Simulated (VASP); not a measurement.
**Molecular dynamics of Mg₉Si₄ (part 1 of 5)**

System: Mg₉Si₄ (defect cell, 13 atoms in the cell).
Method: Kohn-Sham DFT of a periodic cell, PBE, VASP PAW PBE potentials, recommended, no spin polarisation (VASP 6.6.1).

The structure derives from an entry of the Crystallography Open Database. It belongs to a series of runs on one base structure; here: dynamics from the start.

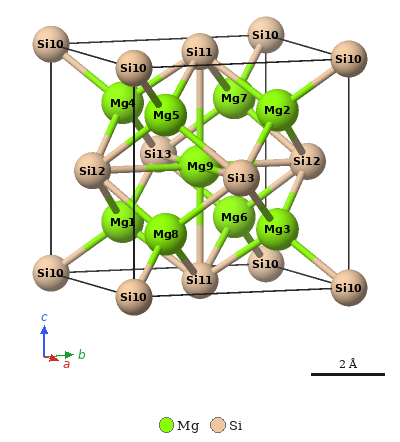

*The structure as given in the input (ball-and-stick view of the cell of the calculation, seen slightly off an axis; atoms are numbered from 1 in the order of the input).*

## INCAR
```
SYSTEM = Mg9Si4
PREC = Accurate ; ENCUT = 520
EDIFF = 1E-5 ; ISMEAR = -1
SIGMA = 0.05 ; LREAL = .False.
LASPH = .True. ; NELM = 100
ALGO = Normal ; ISIF = 2
LWAVE = .False. ; LCHARG = .True.
GGA = PE ; IBRION = 0
NSW = 40 ; POTIM = 2.0
TEBEG = 1800.0 ; TEEND = 1800.0
ISYM = 0 ; NELMIN = 4
RANDOM_SEED = 640136 0 0 ; MDALGO = 1
ANDERSEN_PROB = 0.0
```

## KPOINTS
```
Automatic mesh
0
Gamma
  2 2 2
  0 0 0
```

## POSCAR
```
Mg9Si4
1.0
    6.3380000000      0.0000000000      0.0000000000
    0.0000000000      6.3380000000      0.0000000000
    0.0000000000      0.0000000000      6.3380000000
Mg Si
9 4
Direct
    0.2407061400      0.2400672500      0.2399000600
    0.7607425300      0.7600876200      0.7599383100
    0.7608183600      0.7601842600      0.2396097400
    0.2408188500      0.2401584300      0.7596131200
    0.7607543500      0.2398407400      0.7599542100
    0.2407238700      0.7598572000      0.2399136100
    0.2408362700      0.7597643700      0.7595978600
    0.7608301700      0.2397460500      0.2395957900
    0.5015755200      0.4999268200      0.4995320300
    0.0009108100     -0.0000427400     -0.0002730300
    0.5008033800      0.4999619900     -0.0001377100
    0.5008033100     -0.0000217200      0.4997576200
    0.0004359300      0.4999619300      0.4997572800
```

Launched with:
```bash
cat potpaw_PBE.64/Mg/POTCAR potpaw_PBE.64/Si/POTCAR > POTCAR
mpirun -np 1 vasp_std > vasp.out
```

## OSZICAR
```
N       E                     dE             d eps       ncg     rms          rms(c)
DAV:   1     0.614370793978E+02    0.61437E+02   -0.11324E+04   384   0.108E+03
DAV:   2    -0.321131163856E+02   -0.93550E+02   -0.87027E+02   504   0.134E+02
DAV:   3    -0.372026926049E+02   -0.50896E+01   -0.50213E+01   496   0.283E+01
DAV:   4    -0.372993908731E+02   -0.96698E-01   -0.96596E-01   504   0.454E+00
DAV:   5    -0.373012047432E+02   -0.18139E-02   -0.18136E-02   488   0.649E-01    0.687E+00
DAV:   6    -0.355759176616E+02    0.17253E+01   -0.33518E+00   448   0.595E+00    0.392E+00
DAV:   7    -0.353063977249E+02    0.26952E+00   -0.13924E+00   432   0.394E+00    0.167E+00
DAV:   8    -0.352946561472E+02    0.11742E-01   -0.89762E-02   488   0.125E+00    0.309E-01
DAV:   9    -0.352934904664E+02    0.11657E-02   -0.79403E-03   464   0.386E-01    0.170E-01
DAV:  10    -0.352935389571E+02   -0.48491E-04   -0.94772E-04   504   0.130E-01    0.568E-02
DAV:  11    -0.352935288079E+02    0.10149E-04   -0.11933E-04   440   0.466E-02    0.267E-02
DAV:  12    -0.352935286167E+02    0.19124E-06   -0.36572E-05   440   0.224E-02
      1 T=  1800. E= -.32501758E+02 F= -.35293529E+02 E0= -.35275713E+02  EK= 0.27918E+01 SP= 0.00E+00 SK= 0.00E+00
       N       E                     dE             d eps       ncg     rms          rms(c)
DAV:   1    -0.352663237140E+02    0.27205E-01   -0.10867E+00   392   0.471E+00    0.260E-01
DAV:   2    -0.352705866554E+02   -0.42629E-02   -0.70114E-02   504   0.127E+00    0.112E-01
DAV:   3    -0.352698688649E+02    0.71779E-03   -0.22256E-03   488   0.247E-01    0.476E-02
DAV:   4    -0.352698805692E+02   -0.11704E-04   -0.79391E-04   496   0.110E-01    0.261E-02
DAV:   5    -0.352698861689E+02   -0.55997E-05   -0.33426E-05   488   0.278E-02
      2 T=  1785. E= -.32501876E+02 F= -.35269886E+02 E0= -.35251731E+02  EK= 0.27680E+01 SP= 0.00E+00 SK= 0.00E+00
       N       E                     dE             d eps       ncg     rms          rms(c)
DAV:   1    -0.351990891953E+02    0.70791E-01   -0.13305E-02   472   0.137E+00    0.143E-01
DAV:   2    -0.351997541363E+02   -0.66494E-03   -0.67466E-03   480   0.421E-01    0.453E-02
DAV:   3    -0.351997497561E+02    0.43802E-05   -0.76149E-05   488   0.487E-02    0.393E-02
DAV:   4    -0.351997461891E+02    0.35669E-05   -0.10445E-05   360   0.133E-02
      3 T=  1739. E= -.32501846E+02 F= -.35199746E+02 E0= -.35180831E+02  EK= 0.26979E+01 SP= 0.00E+00 SK= 0.00E+00
       N       E                     dE             d eps       ncg     rms          rms(c)
DAV:   1    -0.350837777960E+02    0.11597E+00   -0.24935E-02   472   0.142E+00    0.180E-01
DAV:   2    -0.350847461965E+02   -0.96840E-03   -0.97992E-03   472   0.492E-01    0.513E-02
DAV:   3    -0.350847400214E+02    0.61752E-05   -0.11848E-04   488   0.596E-02    0.407E-02
DAV:   4    -0.350847354212E+02    0.46002E-05   -0.19516E-05   384   0.179E-02
      4 T=  1665. E= -.32501650E+02 F= -.35084735E+02 E0= -.35064792E+02  EK= 0.25831E+01 SP= 0.00E+00 SK= 0.00E+00
       N       E                     dE             d eps       ncg     rms          rms(c)
DAV:   1    -0.349287123073E+02    0.15603E+00   -0.19412E-02   560   0.125E+00    0.738E-02
DAV:   2    -0.349292895530E+02   -0.57725E-03   -0.59395E-03   464   0.363E-01    0.665E-02
DAV:   3    -0.349292904008E+02   -0.84776E-06   -0.76929E-05   504   0.461E-02    0.564E-02
DAV:   4    -0.349292848110E+02    0.55897E-05   -0.14940E-05   384   0.159E-02
      5 T=  1565. E= -.32501292E+02 F= -.34929285E+02 E0= -.34908298E+02  EK= 0.24280E+01 SP= 0.00E+00 SK= 0.00E+00
       N       E                     dE             d eps       ncg     rms          rms(c)
DAV:   1    -0.347400093502E+02    0.18928E+00   -0.21651E-02   512   0.116E+00    0.101E-01
DAV:   2    -0.347405919331E+02   -0.58258E-03   -0.60123E-03   456   0.316E-01    0.201E-02
DAV:   3    -0.347405974822E+02   -0.55491E-05   -0.85448E-05   496   0.439E-02    0.145E-02
DAV:   4    -0.347405968522E+02    0.63006E-06   -0.46019E-06   352   0.973E-03
      6 T=  1444. E= -.32500782E+02 F= -.34740597E+02 E0= -.34718877E+02  EK= 0.22398E+01 SP= 0.00E+00 SK= 0.00E+00
       N       E                     dE             d eps       ncg     rms          rms(c)
DAV:   1    -0.345278764694E+02    0.21272E+00   -0.14422E-02   512   0.107E+00    0.556E-02
DAV:   2    -0.345283551265E+02   -0.47866E-03   -0.48445E-03   432   0.266E-01    0.320E-02
DAV:   3    -0.345283564074E+02   -0.12810E-05   -0.68693E-05   488   0.383E-02    0.264E-02
DAV:   4    -0.345283540842E+02    0.23232E-05   -0.67838E-06   376   0.108E-02
      7 T=  1308. E= -.32500143E+02 F= -.34528354E+02 E0= -.34506347E+02  EK= 0.20282E+01 SP= 0.00E+00 SK= 0.00E+00
       N       E                     dE             d eps       ncg     rms          rms(c)
DAV:   1    -0.343040535294E+02    0.22430E+00   -0.10852E-02   600   0.969E-01    0.486E-02
DAV:   2    -0.343042315969E+02   -0.17807E-03   -0.18250E-03   472   0.205E-01    0.243E-02
DAV:   3    -0.343042321175E+02   -0.52060E-06   -0.23171E-05   432   0.238E-02    0.195E-02
DAV:   4    -0.343042312881E+02    0.82939E-06   -0.31241E-06   376   0.821E-03
      8 T=  1164. E= -.32499418E+02 F= -.34304231E+02 E0= -.34282255E+02  EK= 0.18048E+01 SP= 0.00E+00 SK= 0.00E+00
       N       E                     dE             d eps       ncg     rms          rms(c)
DAV:   1    -0.340810561179E+02    0.22318E+00   -0.82729E-03   600   0.883E-01    0.554E-02
DAV:   2    -0.340811631273E+02   -0.10701E-03   -0.11255E-03   472   0.169E-01    0.120E-02
DAV:   3    -0.340811623773E+02    0.74993E-06   -0.14109E-05   416   0.208E-02    0.928E-03
DAV:   4    -0.340811619114E+02    0.46589E-06   -0.37547E-06   360   0.885E-03
      9 T=  1020. E= -.32498661E+02 F= -.34081162E+02 E0= -.34059234E+02  EK= 0.15825E+01 SP= 0.00E+00 SK= 0.00E+00
       N       E                     dE             d eps       ncg     rms          rms(c)
DAV:   1    -0.338721374564E+02    0.20902E+00   -0.57480E-03   576   0.776E-01    0.330E-02
DAV:   2    -0.338722138209E+02   -0.76364E-04   -0.84405E-04   448   0.145E-01    0.192E-02
DAV:   3    -0.338722131462E+02    0.67467E-06   -0.16716E-05   408   0.199E-02    0.151E-02
DAV:   4    -0.338722120917E+02    0.10545E-05   -0.35133E-06   368   0.853E-03
     10 T=   886. E= -.32497977E+02 F= -.33872212E+02 E0= -.33850063E+02  EK= 0.13742E+01 SP= 0.00E+00 SK= 0.00E+00
       N       E                     dE             d eps       ncg     rms          rms(c)
DAV:   1    -0.336890383797E+02    0.18317E+00   -0.28788E-03   584   0.667E-01    0.328E-02
DAV:   2    -0.336890723865E+02   -0.34007E-04   -0.39834E-04   472   0.111E-01    0.128E-02
DAV:   3    -0.336890721708E+02    0.21578E-06   -0.59553E-06   368   0.137E-02    0.925E-03
DAV:   4    -0.336890717951E+02    0.37562E-06   -0.16767E-06   352   0.669E-03
     11 T=   768. E= -.32497476E+02 F= -.33689072E+02 E0= -.33666457E+02  EK= 0.11916E+01 SP= 0.00E+00 SK= 0.00E+00
       N       E                     dE             d eps       ncg     rms          rms(c)
DAV:   1    -0.335403862883E+02    0.14869E+00   -0.22447E-03   584   0.568E-01    0.258E-02
DAV:   2    -0.335404208397E+02   -0.34551E-04   -0.37287E-04   416   0.944E-02    0.996E-03
DAV:   3    -0.335404205585E+02    0.28120E-06   -0.50256E-06   384   0.122E-02    0.766E-03
DAV:   4    -0.335404201485E+02    0.40996E-06   -0.16398E-06   304   0.591E-03
     12 T=   673. E= -.32497238E+02 F= -.33540420E+02 E0= -.33517459E+02  EK= 0.10432E+01 SP= 0.00E+00 SK= 0.00E+00
       N       E                     dE             d eps       ncg     rms          rms(c)
DAV:   1    -0.334308143336E+02    0.10961E+00   -0.18552E-03   464   0.492E-01    0.227E-02
DAV:   2    -0.334308358567E+02   -0.21523E-04   -0.26553E-04   440   0.810E-02    0.971E-03
DAV:   3    -0.334308353825E+02    0.47414E-06   -0.47422E-06   384   0.118E-02    0.703E-03
DAV:   4    -0.334308349083E+02    0.47423E-06   -0.14851E-06   320   0.582E-03
     13 T=   602. E= -.32497265E+02 F= -.33430835E+02 E0= -.33407892E+02  EK= 0.93357E+00 SP= 0.00E+00 SK= 0.00E+00
       N       E                     dE             d eps       ncg     rms          rms(c)
DAV:   1    -0.333607487704E+02    0.70087E-01   -0.15585E-03   424   0.448E-01    0.190E-02
DAV:   2    -0.333607640064E+02   -0.15236E-04   -0.18359E-04   432   0.700E-02    0.720E-03
DAV:   3    -0.333607637918E+02    0.21453E-06   -0.30266E-06   368   0.985E-03    0.507E-03
DAV:   4    -0.333607635829E+02    0.20889E-06   -0.10511E-06   280   0.498E-03
     14 T=   557. E= -.32497500E+02 F= -.33360764E+02 E0= -.33338174E+02  EK= 0.86326E+00 SP= 0.00E+00 SK= 0.00E+00
       N       E                     dE             d eps       ncg     rms          rms(c)
DAV:   1    -0.333272912182E+02    0.33473E-01   -0.14588E-03   384   0.436E-01    0.141E-02
DAV:   2    -0.333273032250E+02   -0.12007E-04   -0.12925E-04   464   0.628E-02    0.667E-03
DAV:   3    -0.333273030719E+02    0.15306E-06   -0.18549E-06   336   0.808E-03    0.493E-03
DAV:   4    -0.333273029306E+02    0.14132E-06   -0.80063E-07   304   0.427E-03
     15 T=   535. E= -.32497866E+02 F= -.33327303E+02 E0= -.33305248E+02  EK= 0.82944E+00 SP= 0.00E+00 SK= 0.00E+00
       N       E                     dE             d eps       ncg     rms          rms(c)
DAV:   1    -0.333253318065E+02    0.19713E-02   -0.16657E-03   416   0.455E-01    0.124E-02
DAV:   2    -0.333253434255E+02   -0.11619E-04   -0.11802E-04   472   0.614E-02    0.661E-03
DAV:   3    -0.333253432968E+02    0.12874E-06   -0.13523E-06   328   0.724E-03    0.499E-03
DAV:   4    -0.333253432143E+02    0.82479E-07   -0.70943E-07   304   0.405E-03
     16 T=   533. E= -.32498288E+02 F= -.33325343E+02 E0= -.33303854E+02  EK= 0.82706E+00 SP= 0.00E+00 SK= 0.00E+00
       N       E                     dE             d eps       ncg     rms          rms(c)
DAV:   1    -0.333487058514E+02   -0.23363E-01   -0.21239E-03   360   0.497E-01    0.118E-02
DAV:   2    -0.333487182113E+02   -0.12360E-04   -0.12438E-04   488   0.616E-02    0.700E-03
DAV:   3    -0.333487180353E+02    0.17595E-06   -0.14937E-06   344   0.756E-03    0.532E-03
DAV:   4    -0.333487179409E+02    0.94415E-07   -0.90061E-07   280   0.445E-03
     17 T=   548. E= -.32498709E+02 F= -.33348718E+02 E0= -.33327717E+02  EK= 0.85001E+00 SP= 0.00E+00 SK= 0.00E+00
       N       E                     dE             d eps       ncg     rms          rms(c)
DAV:   1    -0.333911107591E+02   -0.42393E-01   -0.28783E-03   400   0.553E-01    0.126E-02
DAV:   2    -0.333911242737E+02   -0.13515E-04   -0.13740E-04   480   0.633E-02    0.682E-03
DAV:   3    -0.333911241087E+02    0.16498E-06   -0.19420E-06   352   0.821E-03    0.504E-03
DAV:   4    -0.333911240262E+02    0.82557E-07   -0.10212E-06   296   0.471E-03
     18 T=   575. E= -.32499092E+02 F= -.33391124E+02 E0= -.33370469E+02  EK= 0.89203E+00 SP= 0.00E+00 SK= 0.00E+00
       N       E                     dE             d eps       ncg     rms          rms(c)
DAV:   1    -0.334467084082E+02   -0.55584E-01   -0.39693E-03   384   0.615E-01    0.134E-02
DAV:   2    -0.334467213642E+02   -0.12956E-04   -0.13492E-04   456   0.631E-02    0.677E-03
DAV:   3    -0.334467210856E+02    0.27859E-06   -0.20281E-06   368   0.843E-03    0.487E-03
DAV:   4    -0.334467209508E+02    0.13483E-06   -0.12315E-06   280   0.505E-03
     19 T=   611. E= -.32499422E+02 F= -.33446721E+02 E0= -.33426242E+02  EK= 0.94730E+00 SP= 0.00E+00 SK= 0.00E+00
       N       E                     dE             d eps       ncg     rms          rms(c)
DAV:   1    -0.335103876500E+02   -0.63667E-01   -0.54822E-03   376   0.678E-01    0.137E-02
DAV:   2    -0.335104024834E+02   -0.14833E-04   -0.16001E-04   456   0.651E-02    0.699E-03
DAV:   3    -0.335104021232E+02    0.36022E-06   -0.26787E-06   312   0.938E-03    0.495E-03
DAV:   4    -0.335104019310E+02    0.19213E-06   -0.15232E-06   296   0.558E-03
     20 T=   652. E= -.32499702E+02 F= -.33510402E+02 E0= -.33489926E+02  EK= 0.10107E+01 SP= 0.00E+00 SK= 0.00E+00
       N       E                     dE             d eps       ncg     rms          rms(c)
DAV:   1    -0.335777956138E+02   -0.67393E-01   -0.71102E-03   424   0.736E-01    0.141E-02
DAV:   2    -0.335778202236E+02   -0.24610E-04   -0.26287E-04   464   0.700E-02    0.689E-03
DAV:   3    -0.335778199642E+02    0.25939E-06   -0.46586E-06   360   0.111E-02    0.486E-03
DAV:   4    -0.335778197454E+02    0.21884E-06   -0.16561E-06   312   0.574E-03
     21 T=   695. E= -.32499939E+02 F= -.33577820E+02 E0= -.33557159E+02  EK= 0.10779E+01 SP= 0.00E+00 SK= 0.00E+00
       N       E                     dE             d eps       ncg     rms          rms(c)
DAV:   1    -0.336452327368E+02   -0.67413E-01   -0.79135E-03   416   0.792E-01    0.149E-02
DAV:   2    -0.336452883557E+02   -0.55619E-04   -0.56797E-04   448   0.755E-02    0.675E-03
DAV:   3    -0.336452886129E+02   -0.25724E-06   -0.85015E-06   368   0.127E-02    0.494E-03
DAV:   4    -0.336452884045E+02    0.20840E-06   -0.13763E-06   344   0.535E-03
     22 T=   738. E= -.32500138E+02 F= -.33645288E+02 E0= -.33624188E+02  EK= 0.11452E+01 SP= 0.00E+00 SK= 0.00E+00
       N       E                     dE             d eps       ncg     rms          rms(c)
DAV:   1    -0.337096830805E+02   -0.64394E-01   -0.77814E-03   400   0.839E-01    0.139E-02
DAV:   2    -0.337097071669E+02   -0.24086E-04   -0.24435E-04   480   0.736E-02    0.653E-03
DAV:   3    -0.337097070404E+02    0.12648E-06   -0.31077E-06   312   0.103E-02    0.489E-03
DAV:   4    -0.337097068890E+02    0.15146E-06   -0.12370E-06   312   0.545E-03
     23 T=   780. E= -.32500299E+02 F= -.33709707E+02 E0= -.33687845E+02  EK= 0.12094E+01 SP= 0.00E+00 SK= 0.00E+00
       N       E                     dE             d eps       ncg     rms          rms(c)
DAV:   1    -0.337685327930E+02   -0.58826E-01   -0.72914E-03   464   0.877E-01    0.138E-02
DAV:   2    -0.337685550966E+02   -0.22304E-04   -0.23532E-04   448   0.736E-02    0.631E-03
DAV:   3    -0.337685550463E+02    0.50326E-07   -0.34513E-06   360   0.104E-02    0.461E-03
DAV:   4    -0.337685549625E+02    0.83726E-07   -0.10225E-06   312   0.507E-03
     24 T=   818. E= -.32500425E+02 F= -.33768555E+02 E0= -.33745644E+02  EK= 0.12681E+01 SP= 0.00E+00 SK= 0.00E+00
       N       E                     dE             d eps       ncg     rms          rms(c)
DAV:   1    -0.338198265850E+02   -0.51272E-01   -0.69611E-03   408   0.909E-01    0.147E-02
DAV:   2    -0.338198453724E+02   -0.18787E-04   -0.19725E-04   448   0.721E-02    0.549E-03
DAV:   3    -0.338198454022E+02   -0.29798E-07   -0.33686E-06   352   0.100E-02    0.404E-03
DAV:   4    -0.338198453528E+02    0.49426E-07   -0.86816E-07   320   0.466E-03
     25 T=   851. E= -.32500524E+02 F= -.33819845E+02 E0= -.33795785E+02  EK= 0.13193E+01 SP= 0.00E+00 SK= 0.00E+00
       N       E                     dE             d eps       ncg     rms          rms(c)
DAV:   1    -0.338619648270E+02   -0.42119E-01   -0.68394E-03   400   0.936E-01    0.137E-02
DAV:   2    -0.338619862676E+02   -0.21441E-04   -0.21695E-04   464   0.732E-02    0.614E-03
DAV:   3    -0.338619863170E+02   -0.49355E-07   -0.33967E-06   376   0.982E-03    0.461E-03
DAV:   4    -0.338619862266E+02    0.90426E-07   -0.79368E-07   352   0.454E-03
     26 T=   878. E= -.32500614E+02 F= -.33861986E+02 E0= -.33836963E+02  EK= 0.13614E+01 SP= 0.00E+00 SK= 0.00E+00
       N       E                     dE             d eps       ncg     rms          rms(c)
DAV:   1    -0.338935887972E+02   -0.31602E-01   -0.65482E-03   360   0.957E-01    0.136E-02
DAV:   2    -0.338936066225E+02   -0.17825E-04   -0.18823E-04   480   0.696E-02    0.679E-03
DAV:   3    -0.338936065416E+02    0.80981E-07   -0.27082E-06   312   0.939E-03    0.492E-03
DAV:   4    -0.338936064108E+02    0.13080E-06   -0.95411E-07   288   0.478E-03
     27 T=   898. E= -.32500705E+02 F= -.33893606E+02 E0= -.33868087E+02  EK= 0.13929E+01 SP= 0.00E+00 SK= 0.00E+00
       N       E                     dE             d eps       ncg     rms          rms(c)
DAV:   1    -0.339134055601E+02   -0.19799E-01   -0.70786E-03   392   0.974E-01    0.153E-02
DAV:   2    -0.339134272319E+02   -0.21672E-04   -0.24337E-04   448   0.737E-02    0.617E-03
DAV:   3    -0.339134271708E+02    0.61109E-07   -0.38766E-06   360   0.107E-02    0.410E-03
DAV:   4    -0.339134270298E+02    0.14099E-06   -0.10560E-06   312   0.507E-03
     28 T=   911. E= -.32500799E+02 F= -.33913427E+02 E0= -.33888018E+02  EK= 0.14126E+01 SP= 0.00E+00 SK= 0.00E+00
       N       E                     dE             d eps       ncg     rms          rms(c)
DAV:   1    -0.339202353630E+02   -0.68082E-02   -0.68841E-03   392   0.988E-01    0.148E-02
DAV:   2    -0.339202504841E+02   -0.15121E-04   -0.18167E-04   432   0.692E-02    0.635E-03
DAV:   3    -0.339202503468E+02    0.13729E-06   -0.39974E-06   376   0.103E-02    0.422E-03
DAV:   4    -0.339202501428E+02    0.20397E-06   -0.97423E-07   296   0.482E-03
     29 T=   915. E= -.32500884E+02 F= -.33920250E+02 E0= -.33895450E+02  EK= 0.14194E+01 SP= 0.00E+00 SK= 0.00E+00
       N       E                     dE             d eps       ncg     rms          rms(c)
DAV:   1    -0.339131073652E+02    0.71430E-02   -0.79207E-03   400   0.100E+00    0.135E-02
DAV:   2    -0.339131213546E+02   -0.13989E-04   -0.15302E-04   456   0.652E-02    0.611E-03
DAV:   3    -0.339131212705E+02    0.84041E-07   -0.23843E-06   376   0.887E-03    0.429E-03
DAV:   4    -0.339131211173E+02    0.15322E-06   -0.86608E-07   328   0.449E-03
     30 T=   910. E= -.32500933E+02 F= -.33913121E+02 E0= -.33889067E+02  EK= 0.14122E+01 SP= 0.00E+00 SK= 0.00E+00
       N       E                     dE             d eps       ncg     rms          rms(c)
DAV:   1    -0.338916533031E+02    0.21468E-01   -0.78496E-03   384   0.100E+00    0.126E-02
DAV:   2    -0.338916707061E+02   -0.17403E-04   -0.17953E-04   456   0.668E-02    0.584E-03
DAV:   3    -0.338916707379E+02   -0.31813E-07   -0.25555E-06   336   0.908E-03    0.414E-03
DAV:   4    -0.338916706892E+02    0.48666E-07   -0.77275E-07   312   0.440E-03
     31 T=   897. E= -.32500914E+02 F= -.33891671E+02 E0= -.33868067E+02  EK= 0.13908E+01 SP= 0.00E+00 SK= 0.00E+00
       N       E                     dE             d eps       ncg     rms          rms(c)
```

Timing: the PBE dynamics run behind this (13 atoms in its input) needed 11 min of wall time on one MPI rank of Intel Xeon Platinum 8559C (Emerald Rapids). The host was shared, so the time is rough.
